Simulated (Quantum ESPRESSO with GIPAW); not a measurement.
# Strain and the 19F shielding in CaF2 (Fluorite)

GIPAW runs (PBEsol, plane-wave PAW from pslibrary 1.0.0 recipes, cutoffs 55 and 330 Ry, one 6×6×6 mesh for all shielding runs; Quantum ESPRESSO with GIPAW, a patched development version; no spin-orbit coupling, no macroscopic shape term) on CaF2 (Fluorite), space group Fm-3m before straining. The cell below is strained along the z axis of the cell given, with the other two held, and the atoms were let relax in pw.x at each strain but kept their fractional coordinates.

```
Ca F
1.0
     0.00000    2.73100    2.73100
     2.73100    0.00000    2.73100
     2.73100    2.73100    0.00000
Ca F
1 2
Direct
  0.00000 0.00000 0.00000
  0.75000 0.75000 0.75000
  0.25000 0.25000 0.25000
```

The cell is an entry of the Crystallography Open Database.

The bonds are those of F (atom 2; bound to Ca4). One row is withheld.

```
strain (%)  mean bond (Å)  σ_iso Ca (ppm)  σ_iso F (ppm)
        -2         2.3495         1120.03         199.48
      -1.5         2.3533         1121.58         200.55
        -1         2.3573         1123.12         201.57
         0         2.3651         1126.15         203.54
      +0.5         2.3691         1127.63         204.46
        +1         2.3730         1129.09         205.36
        +2         2.3810               ?              ?
```

**Task.** Fit σ_iso of F against strain, judge whether a straight line is enough, and predict the withheld row at +2 %.

1. With n = 6: Σx = -3.000, Σy = 1214.96, Σx² = 8.5000, Σxy = -593.765.

2. Slope b = (nΣxy − ΣxΣy)/(nΣx² − (Σx)²) = 1.96 ppm per %, intercept a = (Σy − bΣx)/n = 203.47 ppm.

3. Residuals (run less line), in the order of the table: -0.07, +0.02, +0.06, +0.07, +0.01, -0.07 ppm. They bend in one sense; the largest is 1.3 % of the range of σ, so a line serves for most purposes and a parabola takes up the rest: σ = 203.53 + 1.892 x − 0.068 x², with residuals of 0.01 ppm or less.

4. At +2 % (outside the fitted range) the line gives 207.39 ppm and the parabola 207.05 ppm.

5. The run gives:

```
strain (%)  mean bond (Å)  σ_iso Ca (ppm)  σ_iso F (ppm)
        +2         2.3810         1132.01         207.07
```

Prediction less run: the line misses by +0.32 ppm, the parabola by -0.02 ppm. By the parabola, a strain of +1 % changes σ of F by +1.82 ppm and one of −1 % by -1.96 ppm; the mean slope is +1.96 ppm per %, or 2.5 ppm for 0.01 Å of mean bond length. The shift moves the opposite way, scaled by the slope of a reference line. Over the table σ of Ca goes from 1120.03 to 1132.01 ppm. Zero strain is the database's lattice, not this functional's rest cell, and neither cutoff nor mesh was tested for the slopes. The omitted shape term, common to all sites, changes with strain too. This build of gipaw.x prints that it is not audited and that its numbers are no references by themselves.

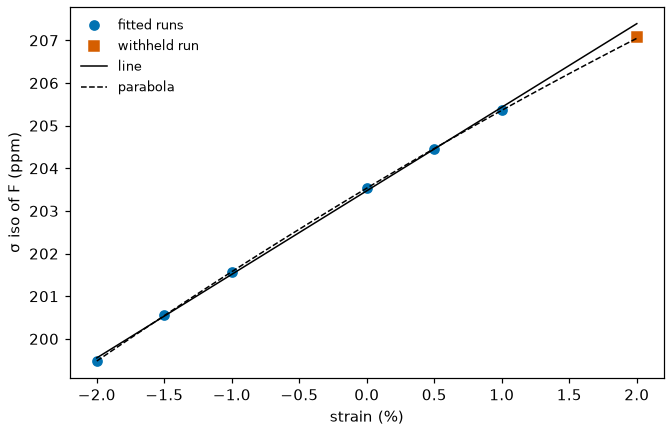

σ_iso of F against strain.

Measured cost of this study's runs, whether or not they are used above (PBEsol, CaF2, 3 atoms, k-mesh 6×6×6, cutoff 55 Ry), all on 4 MPI ranks of Arm Neoverse V1, shared host:

| program | run | runs | wall time |
| --- | --- | --- | --- |
| Quantum ESPRESSO's pw.x | SCF | 7 | 7.6 to 16 s each |
| Quantum ESPRESSO's gipaw.x | NMR shieldings | 7 | 54 s to 1.7 min each |

Each time is that of one step. Some steps read the files of earlier runs, which need not all be listed here.

[Banner, clock, file and message-heading lines were taken out of the pw.x and gipaw.x logs.]

[Logs are printed without paths, hosts, clocks, repeated set-up lines and the standing remarks that a program may print on its own settings, such as how far it seeks lower states.]

[Hosts, paths, dates, database ids (printed as entryN), source tags and the programs' standing remarks are cut or masked in the printed files.]

[This study's Quantum ESPRESSO runs used a patched development version (8.0dev).]
